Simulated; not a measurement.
## Single-point calculation of EuNiGe$_{3}$

The run: single-point calculation of EuNiGe$_{3}$ (I4mm, 5 atoms in the cell). Method and program: DFT PBE, scalar-relativistic, plane waves, PAW, spin-polarised.

The structure derives from a Materials Project entry. Figures and captions count atoms from 1; the log counts them from 0 in places.

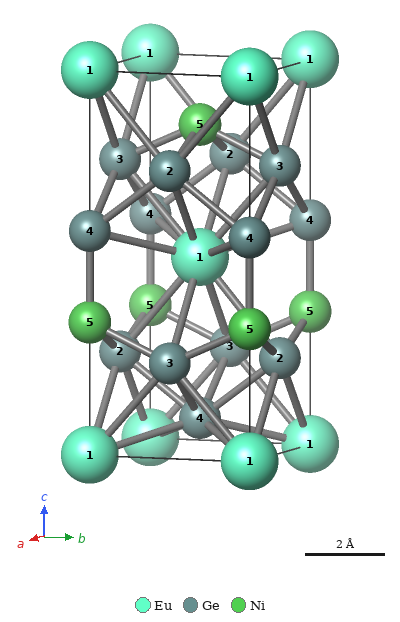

Figure 1. The input geometry (ball-and-stick view of the cell 2 times as large as that of the calculation, set on its symmetry axes, seen slightly off an axis; atoms are numbered from 1 in the order of the input). An atom can appear more than once, as a periodic image.

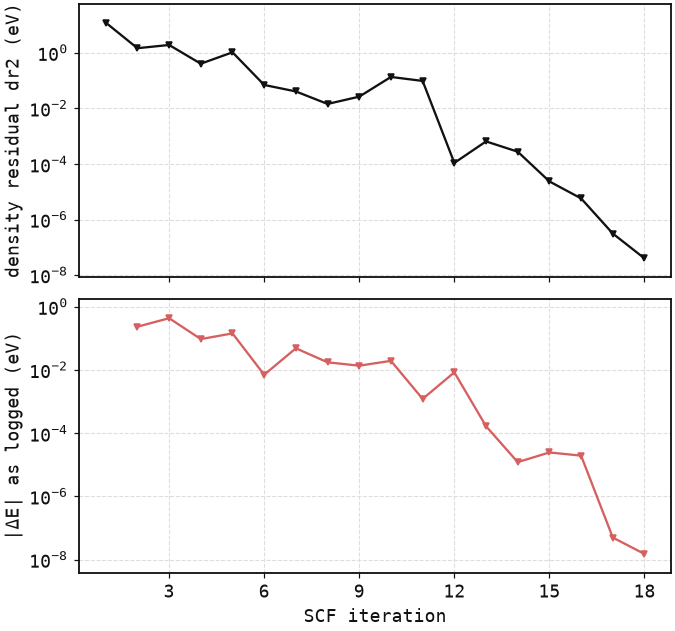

Figure 2. Convergence of the self-consistent field: density residual dr2 and size of the energy change against the SCF iteration. The residual falls unevenly and jumps up by a factor of two or more 3 times on the way down.

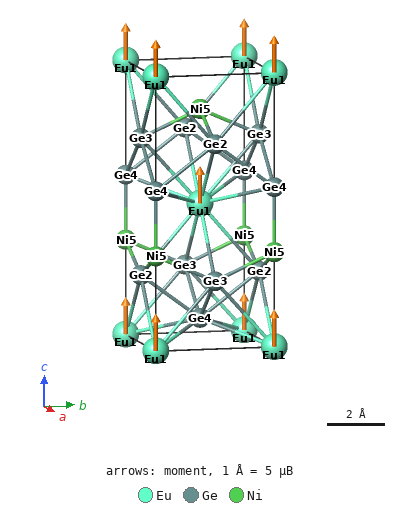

Figure 3. Magnetic moments of the sites as orange arrows (ball-and-stick view of the cell 2 times as large as that of the calculation, set on its symmetry axes, seen slightly off an axis; atoms are numbered from 1 in the order of the input); small moments hardly show. The run is collinear, so the axis drawn is arbitrary. Site moments: Eu1 (6.70 μB). They are counted near the atoms and needn't add up to the moment of the cell.

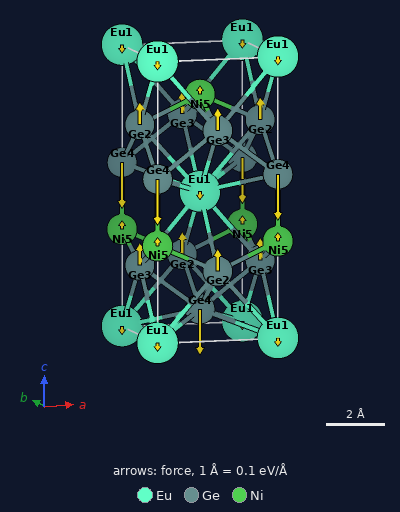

Figure 4. Forces on the atoms as yellow arrows (ball-and-stick view of the cell 2 times as large as that of the calculation, set on its symmetry axes, seen slightly off an axis; atoms are numbered from 1 in the order of the input). The largest act on Ge4 (0.16 eV/Å); Ge2, Ge3 (0.08 eV/Å). The geometry is not a stationary point of this energy.

These pictures come from the run below.

Input file
```yaml
crystal:
  lattice:
    - [-2.17295661, 2.17295661, 4.92278003]
    - [2.17295661, -2.17295661, 4.92278003]
    - [2.17295661, 2.17295661, -4.92278003]
  atoms:
    - { symbol: Eu, position: [0.00163299, 0.00163299, 0.0], spin: 7.0 }
    - { symbol: Ge, position: [0.24737291, 0.74737291, 0.5] }
    - { symbol: Ge, position: [0.74737291, 0.24737291, 0.5] }
    - { symbol: Ge, position: [0.58318451, 0.58318451, 0.0] }
    - { symbol: Ni, position: [0.34593768, 0.34593768, 0.0], spin: 0.8 }
basis:
  ecutwfc: 420
kpoints:
  mp_grid: { grid: [6, 6, 6] }
hamiltonian:
  xc: pbe
scf:
  occupations: { method: gaussian, width: 0.1 }
  lower_state_search: "off"
output:
  forces: true
  stress: true
  eigenvalues: true
  populations: true
  hubbard: { sites: [{ species: Eu, l: f }] }
magnetization:
  spin_polarized: true
```

Run as:
```bash
dft run input.yaml --threads 8 --pin off --max-ram 14336MiB --backend cpu --events-out ev --progress --plain --runs-dir out
```

The program's output
```
Eu: projections on atomic orbitals take those of the free atom [Kr 4d10] 4f7 5s2 5p6 5d0 6s2, of charge +0.00 (hamiltonian.pseudopotentials.projection_atoms); the dataset's partial waves leave at most 1.0e-3 of an orbital's norm unspanned inside its sphere
Engine: dft, aarch64-unknown-linux-gnu
Pseudopotentials: kind: paw
Pseudopotential: Eu, paw, valence charge 17, recommended cutoff 420 eV (normal), Eu.paw
Pseudopotential: Ge, paw, valence charge 14, recommended cutoff 420 eV (normal), Ge.paw
Pseudopotential: Ni, paw, valence charge 18, recommended cutoff 420 eV (normal), Ni.paw
Functional definition: PBE
  parameter kappa = 0.804
  parameter beta = 0.06672455060314922
  exchange = pbe_x(kappa = kappa, mu = beta*pi^2/3)
  correlation = pbe_c(beta = beta)
Crystal: 5 atoms, lattice volume = 92.976 Å³
Basis set: ecut = 420 eV, 1793 PW (Γ), exchange–correlation on 80×80×80 points (8 copies of the dense FFT grid, shifted against one another)
Bands: 51, of which v1, the nominal top of the filled ones, is band 39 counted from 1 (38 counted from 0)
Symmetry: 8 space group operations
Space group: I4mm (ITA 107), of the structure as read, at distance tolerance 4.5e-5 Å
Magnetic group: BNS 107.227 (UNI 887), of the structure as read, at distance tolerance 4.5e-5 Å
k-points: 30 of 216 (time reversal used)
Non-local potential: Eu, projectors of the file, l = 0: 3, l = 1: 2, l = 2: 2, l = 3: 3
Non-local potential: Ge, projectors of the file, l = 0: 2, l = 1: 2, l = 2: 3, l = 3: 1
Non-local potential: Ni, projectors of the file, l = 0: 3, l = 1: 2, l = 2: 3, l = 3: 1
PAW form: soft (Blöchl's): semilocal exchange-correlation on the pseudo side does not see the compensation charge
PAW one-centre angular grid: Eu, 590 points (default); XC on 64 Gauss nodes
PAW one-centre angular grid: Ge, 590 points (default); XC on 64 Gauss nodes
PAW one-centre angular grid: Ni, 590 points (default); XC on 64 Gauss nodes
Initial density: superposition of atomic densities (chi_scale 0.1, normalization cell)
Starting moments: Σ|m| = 7.8 μB on 2 of 5 sites
Initial wavefunctions: pseudopotential atomic-orbital guess
Functional: x = pbe(κ = 0.804, μ = 0.2195149727645171), c = pbe(β = 0.06672455060314922)
SCF iter   1: F=—  HF=-27492.863702 eV  |F-HF|=—  |Δ(HF+E_count)|=         —  Δρ=2.04e-1 (↑2.04e-1 ↓1.80e-1)  dr2=1.22e1  dr2_m=2.87e1  M=7.116 μB ∫|m|=7.383 μB  β_m=0.30  ethr=3.10e-3  ⟨swp⟩=6.9  Hψ=10735  notcnv=0
preconditioner: auto → Kerker (q_TF=auto, 2.644 Å⁻¹)  [metal: Δε(μ)=0.015 eV  Ē_g=17.096 eV  σ=0.100 eV  W_gap=0.08  n_scr=32 (ndim 8)  ℏωp=31.5 eV  f_vac=0.000  D(μ)=1.66/eV (n_scr^D=10)]
spin=Collinear: Kerker preconditioning applied to the charge; magnetization (m = ρ↑ − ρ↓) channel mixes plain (no charge-response kernel on spin).
SCF iter   2: F=—  HF=-27493.096717 eV  |F-HF|=—  |Δ(HF+E_count)|=   2.33e-1  Δρ=1.34e-1 (↑1.34e-1 ↓1.14e-1)  dr2=1.46e0  dr2_m=1.25e1  M=7.003 μB ∫|m|=7.267 μB  β_m=0.30  ethr=3.10e-3  ⟨swp⟩=3.5  Hψ=7081  notcnv=0  defer=213
SCF iter   3: F=—  HF=-27493.529592 eV  |F-HF|=—  |Δ(HF+E_count)|=   4.33e-1  Δρ=8.63e-2 (↑8.12e-2 ↓8.63e-2)  dr2=1.91e0  dr2_m=5.74e0  M=6.820 μB ∫|m|=7.090 μB  β_m=0.30  ethr=1.89e-3  ⟨swp⟩=2.3  Hψ=6217  notcnv=0  defer=201
SCF iter   4: F=—  HF=-27493.624155 eV  |F-HF|=—  |Δ(HF+E_count)|=   9.46e-2  Δρ=7.18e-2 (↑7.18e-2 ↓5.78e-2)  dr2=4.04e-1  dr2_m=3.53e0  M=6.921 μB ∫|m|=7.179 μB  β_m=0.30  ethr=1.89e-3  ⟨swp⟩=2.1  Hψ=3713  notcnv=0  defer=201
SCF iter   5: F=—  HF=-27493.767277 eV  |F-HF|=—  |Δ(HF+E_count)|=   1.43e-1  Δρ=4.27e-2 (↑2.48e-2 ↓4.27e-2)  dr2=1.04e0  dr2_m=7.85e-1  M=6.695 μB ∫|m|=6.879 μB  β_m=0.30  ethr=5.25e-4  ⟨swp⟩=2.9  Hψ=5954  notcnv=0  defer=207
SCF iter   6: F=—  HF=-27493.774309 eV  |F-HF|=—  |Δ(HF+E_count)|=   7.03e-3  Δρ=3.73e-2 (↑3.73e-2 ↓3.22e-2)  dr2=6.95e-2  dr2_m=1.02e0  M=6.858 μB ∫|m|=7.079 μB  β_m=0.30  ethr=5.25e-4  ⟨swp⟩=2.6  Hψ=3883  notcnv=0  defer=204
SCF iter   7: F=—  HF=-27493.822754 eV  |F-HF|=—  |Δ(HF+E_count)|=   4.84e-2  Δρ=2.89e-2 (↑2.89e-2 ↓2.35e-2)  dr2=4.06e-2  dr2_m=5.80e-1  M=6.847 μB ∫|m|=7.064 μB  β_m=0.30  ethr=9.02e-5  ⟨swp⟩=2.1  Hψ=4557  notcnv=0  defer=204
SCF iter   8: F=—  HF=-27493.840104 eV  |F-HF|=—  |Δ(HF+E_count)|=   1.74e-2  Δρ=1.68e-2 (↑1.35e-2 ↓1.68e-2)  dr2=1.44e-2  dr2_m=1.95e-1  M=6.790 μB ∫|m|=6.983 μB  β_m=0.30  ethr=5.28e-5  ⟨swp⟩=2.1  Hψ=4914  notcnv=0  defer=204
Mixer restart at iter 8: flushing history
spin-set hold released at iteration 8 (site moments contracting): the magnetisation degrees of freedom join the quasi-Newton model from the next iteration; the mixer history was flushed
SCF iter   9: F=—  HF=-27493.853656 eV  |F-HF|=—  |Δ(HF+E_count)|=   1.36e-2  Δρ=1.70e-2 (↑1.70e-2 ↓1.18e-2)  dr2=2.64e-2  dr2_m=1.76e-1  M=6.831 μB ∫|m|=7.031 μB  β_m=0.65  ethr=1.88e-5  ⟨swp⟩=2.2  Hψ=4372  notcnv=0  defer=207
SCF iter  10: F=—  HF=-27493.873100 eV  |F-HF|=—  |Δ(HF+E_count)|=   1.94e-2  Δρ=6.95e-3 (↑6.14e-3 ↓6.95e-3)  dr2=1.35e-1  dr2_m=5.17e-3  M=6.746 μB ∫|m|=6.909 μB  β_m=0.62  ethr=1.88e-5  ⟨swp⟩=2.7  Hψ=5999  notcnv=0  defer=207
SCF iter  11: F=—  HF=-27493.874305 eV  |F-HF|=—  |Δ(HF+E_count)|=   1.21e-3  Δρ=6.92e-3 (↑6.92e-3 ↓5.21e-3)  dr2=9.69e-2  dr2_m=9.63e-4  M=6.790 μB ∫|m|=6.971 μB  β_m=0.41  ethr=1.88e-5  ⟨swp⟩=2.1  Hψ=5701  notcnv=0  defer=207
SCF iter  12: F=—  HF=-27493.865917 eV  |F-HF|=—  |Δ(HF+E_count)|=   8.39e-3  Δρ=8.66e-4 (↑8.15e-4 ↓8.66e-4)  dr2=1.09e-4  dr2_m=5.72e-4  M=6.793 μB ∫|m|=6.972 μB  β_m=0.70  ethr=1.88e-5  ⟨swp⟩=2.0  Hψ=5990  notcnv=0  defer=207
SCF iter  13: F=—  HF=-27493.866084 eV  |F-HF|=—  |Δ(HF+E_count)|=   1.66e-4  Δρ=9.34e-4 (↑9.34e-4 ↓9.88e-5)  dr2=6.46e-4  dr2_m=2.02e-4  M=6.787 μB ∫|m|=6.965 μB  β_m=0.70  ethr=1.42e-7  ⟨swp⟩=2.1  Hψ=5445  notcnv=0  defer=205
SCF iter  14: F=—  HF=-27493.866072 eV  |F-HF|=—  |Δ(HF+E_count)|=   1.21e-5  Δρ=4.84e-4 (↑4.84e-4 ↓1.66e-4)  dr2=2.76e-4  dr2_m=3.49e-5  M=6.788 μB ∫|m|=6.967 μB  β_m=0.70  ethr=1.42e-7  ⟨swp⟩=2.0  Hψ=4866  notcnv=0  defer=205
SCF iter  15: F=—  HF=-27493.866047 eV  |F-HF|=—  |Δ(HF+E_count)|=   2.45e-5  Δρ=1.44e-4 (↑1.44e-4 ↓1.94e-5)  dr2=2.35e-5  dr2_m=4.17e-6  M=6.789 μB ∫|m|=6.969 μB  β_m=0.64  ethr=1.42e-7  ⟨swp⟩=3.0  Hψ=5254  notcnv=0  defer=205
SCF iter  16: F=—  HF=-27493.866028 eV  |F-HF|=—  |Δ(HF+E_count)|=   1.94e-5  Δρ=4.76e-5 (↑4.76e-5 ↓4.35e-5)  dr2=5.75e-6  dr2_m=1.69e-7  M=6.789 μB ∫|m|=6.970 μB  β_m=0.81  ethr=3.06e-8  ⟨swp⟩=2.5  Hψ=4868  notcnv=0  defer=205
SCF iter  17: F=—  HF=-27493.866028 eV  |F-HF|=—  |Δ(HF+E_count)|=   4.98e-8  Δρ=1.60e-5 (↑1.60e-5 ↓4.70e-6)  dr2=3.13e-7  dr2_m=4.12e-8  M=6.790 μB ∫|m|=6.970 μB  β_m=0.90  ethr=7.47e-9  ⟨swp⟩=1.9  Hψ=3035  notcnv=0  defer=205
SCF iter  18: F=-27493.866028 eV  HF=-27493.866028 eV  |F-HF|=4.01e-8  |Δ(HF+E_count)|=   1.50e-8  Δρ=5.25e-6 (↑5.25e-6 ↓1.91e-6)  dr2=3.99e-8  dr2_m=3.64e-9  M=6.790 μB ∫|m|=6.970 μB  ethr=1.30e-10  ⟨swp⟩=10.2  Hψ=13336  notcnv=0
SCF 1 converged in 18 iterations: F = -27493.866028 eV  dr2 = 3.99e-8
  greatest PAW one-centre occupation: 1.001 electrons in one spin orbital (limit 2), on the Ni atom at site 4 (counted from 0), in its partial waves of l = 1
SCF converged after 18 iterations
Magnetization: 6.7896 μB (41.8948 up, 35.1052 down)
Absolute magnetization: 6.9741 μB (∫|ρ↑−ρ↓|, with the PAW one-centre terms)
Spin contamination: 0.1035 ħ² per cell (⟨S²⟩ above its minimum at these occupations)
Per-site moments (μB) at R_I (Å): [(6.695256152835659, 1.3101770172777505), (-0.009218586805258945, 0.9816690403977167), (-0.009218586805258958, 0.9816690403977167), (-0.009336232273897042, 0.9635290144464641), (-0.021457918362186603, 0.9635290144464641)]
Free energy (F): -27493.866028 eV
Harris-Foulkes:  -27493.866028 eV  (|F-HF|=4.01e-8)
Internal energy: -27493.856223 eV  (E = F + TS)
E sigma→0 (E₀):  -27493.861125 eV
Entropy (-TS):   -0.009805 eV (-1.961 meV/atom)
Fermi energy:    13.244331 eV
--- Per-component energies (eV) ---
  E_band       = -600.616046
  E_kinetic    = 976.042324
  E_local      = -12620.629868  (includes V_loc(G=0)·N_el)
  E_nonlocal   = 2354.178729
  E_hartree    = 5439.981389
  E_xc         = -493.702426
  E_vxc        = -512.594809  (∫ρ·V_xc dr)
  E_paw        = -14071.615204  (= ΣΔE_a)
  E_vpaw       = -1677.582802  (= ΣTr[D̂ρ^β])
  E_aug_tail   = 0.001486  (compensation charges beyond the density's cutoff)
  E_ewald      = -9078.112653
  E_smearing   = -0.009805  (= −TS)
  E_closure    = -0.000000  (closes the sum)
  Σ components = -27493.866028   (vs F -27493.866028, Δ=0.00e0)
--- Forces (eV/Å), atoms counted from 1 ---
  atom   1  Eu     0.00000000     0.00000000    -0.03186861
  atom   2  Ge    -0.00000000    -0.00000000     0.08206047
  atom   3  Ge     0.00000000     0.00000000     0.08206047
  atom   4  Ge     0.00000000     0.00000000    -0.16427315
  atom   5  Ni    -0.00000000     0.00000000     0.03200983
  max |Σ_I F_I| component: 1.10e-5 eV/Å
--- Stress (GPa, compression-positive) ---
        0.830498       0.000000       0.000000
        0.000000       0.830498      -0.000000
        0.000000       0.000000       1.043800
  P = ⅓ Tr σ = 0.9016 GPa (9.016 kbar)
--- Band table (eV; the first three rows and the last of 60) ---
  k-point 0 ↑: bands = ["-90.1688", "-50.5911", "-50.5911", "-50.5450", "-28.0087", "-11.3979", "-11.3894", "-11.3709", "-11.3709", "-11.3419", "-11.2879", "-11.2832", "-11.2647", "-11.2585", "-11.2585", "-11.2530", "-11.2174", "-11.2020", "-11.1971", "-11.1971", "-6.8186", "-6.7375", "-6.7375", "1.0211", "6.2141", "6.8763", "9.0604", "9.0604", "9.2927", "10.6995", "11.0801", "11.0921", "11.6773", "11.6773", "12.5554", "12.5554", "12.8871", "12.8871", "12.8871", "12.9359", "12.9586", "13.3365", "13.8145", "13.8145", "14.3139", "16.1971", "17.0790", "17.6617", "17.6617", "18.0226", "18.3393"]
  k-point 1 ↑: bands = ["-90.1688", "-50.5911", "-50.5911", "-50.5450", "-28.0073", "-11.3964", "-11.3746", "-11.3710", "-11.3623", "-11.3498", "-11.2821", "-11.2820", "-11.2757", "-11.2751", "-11.2560", "-11.2434", "-11.2211", "-11.2060", "-11.1996", "-11.1960", "-6.8127", "-6.7672", "-6.7610", "1.4689", "5.8530", "6.1314", "8.5004", "9.6576", "9.8710", "10.8409", "11.0295", "11.2261", "11.5409", "11.6902", "11.8275", "12.5122", "12.8750", "12.8808", "12.8829", "12.9004", "12.9491", "13.0028", "13.1834", "14.8904", "15.4231", "15.4325", "16.7619", "17.5531", "17.8658", "18.2818", "18.6391"]
  k-point 2 ↑: bands = ["-90.1688", "-50.5912", "-50.5912", "-50.5450", "-28.0046", "-11.3895", "-11.3748", "-11.3635", "-11.3521", "-11.3447", "-11.3145", "-11.2958", "-11.2659", "-11.2610", "-11.2511", "-11.2388", "-11.2263", "-11.2088", "-11.2053", "-11.1976", "-6.8199", "-6.8083", "-6.7989", "2.6716", "4.7837", "5.5289", "8.0634", "9.4732", "9.9232", "10.2725", "10.9245", "11.0736", "11.1795", "11.4510", "11.6709", "12.8395", "12.8446", "12.8601", "12.8759", "12.8949", "12.9155", "12.9367", "14.3074", "15.5750", "15.5822", "17.2051", "17.3279", "17.5628", "17.7550", "18.3051", "18.6889"]
  k-point 29 ↓: bands = ["-90.1850", "-50.6016", "-50.6016", "-50.5729", "-24.9903", "-11.3995", "-11.3916", "-11.3749", "-11.3749", "-11.3429", "-11.2898", "-11.2886", "-11.2672", "-11.2612", "-11.2612", "-11.2549", "-11.2194", "-11.2035", "-11.1979", "-11.1979", "-4.6879", "-4.5061", "-4.5061", "1.7873", "4.6043", "6.6371", "9.4123", "9.4123", "9.9929", "11.0848", "11.0991", "11.0991", "11.4314", "12.8686", "14.4818", "14.7993", "14.7993", "15.1672", "15.6454", "16.2403", "16.2403", "16.3151", "16.9756", "17.0635", "17.0635", "17.2305", "17.5352", "17.6805", "17.6805", "18.0294", "18.7062"]
--- Löwdin populations: 5 sites ---
  site symbol       q [e]    m [muB]
     0     Eu     17.1010     6.8878
     1     Ge     14.0883    -0.0226
     2     Ge     14.0883    -0.0226
     3     Ge     14.0604    -0.0315
     4     Ni     17.4329    -0.0212
  spilling = 0.002975 (of n_electrons = 77.000000)
--- Occupation matrices: 1 shell (Löwdin-built; ε = 2.00e-2, provisional) ---
  Eu0 f_4F: site group C4v (4mm)
  Eu0 f_4F up     Tr n = 6.7636  λ = 0.952 0.953 0.953 0.965 0.972 0.984 0.984  [7× z3 0.14 E(0.57)]
  Eu0 f_4F dn     Tr n = 0.0439  λ = 0.004 0.004 0.007 0.007 0.007 0.007 0.009  [7× z3 0.14 E(0.57)]
  Tr n, λ and their labels are of the run-group-symmetrised matrices; stabiliser: 8 of 16 elements of G0×{1,Θ} (closed), max defect 2.6e-15 at τ = 4.2e-3
```

File populations.tsv
```
# site	symbol	l	j	q_up	q_dn
# orbitals = lowdin
# n_electrons = 77.000000
# spilling = 0.002975
# projection_atom_Eu: [Kr 4d10] 4f7 5s2 5p6 5d0 6s2
0	Eu	0_5S	-	0.971974	0.976385
0	Eu	0_6S	-	0.196870	0.176975
0	Eu	1_5P	-	2.987757	2.981845
0	Eu	2_5D	-	1.074138	0.927515
0	Eu	3_4F	-	6.763636	0.043865
1	Ge	0_4S	-	0.726682	0.731694
1	Ge	1_4P	-	1.307457	1.325105
1	Ge	2_3D	-	4.998716	4.998651
2	Ge	0_4S	-	0.726682	0.731694
2	Ge	1_4P	-	1.307457	1.325105
2	Ge	2_3D	-	4.998716	4.998651
3	Ge	0_4S	-	0.691186	0.698615
3	Ge	1_4P	-	1.324821	1.348947
3	Ge	2_3D	-	4.998464	4.998360
4	Ni	0_3S	-	0.993254	0.993192
4	Ni	0_4S	-	0.254699	0.260948
4	Ni	1_3P	-	2.996870	2.996942
4	Ni	2_3D	-	4.461057	4.475979
```

Summary

| quantity | value |
| --- | --- |
| outcome | converged |
| space group (tolerance 0.01 Å) | I4mm (107) |
| electrons treated | 77 |
| free energy | −27493.8660 eV |
| Fermi energy | 13.244 eV |
| gap on the k-point mesh | none (metallic) |
| net moment of the cell | 6.79 μB |
| integrated absolute moment | 6.97 μB |
| pressure | 0.90 GPa |
| largest force (length of the vector) | 0.164 eV/Å |
| hardware | 8 threads of Arm Neoverse V2, 24 GiB of memory available, shared host |
| wall time | 9.4 s (CPU time 70 s) |
| peak memory | 0.69 GiB |

The electronic state found may not be the lowest one.
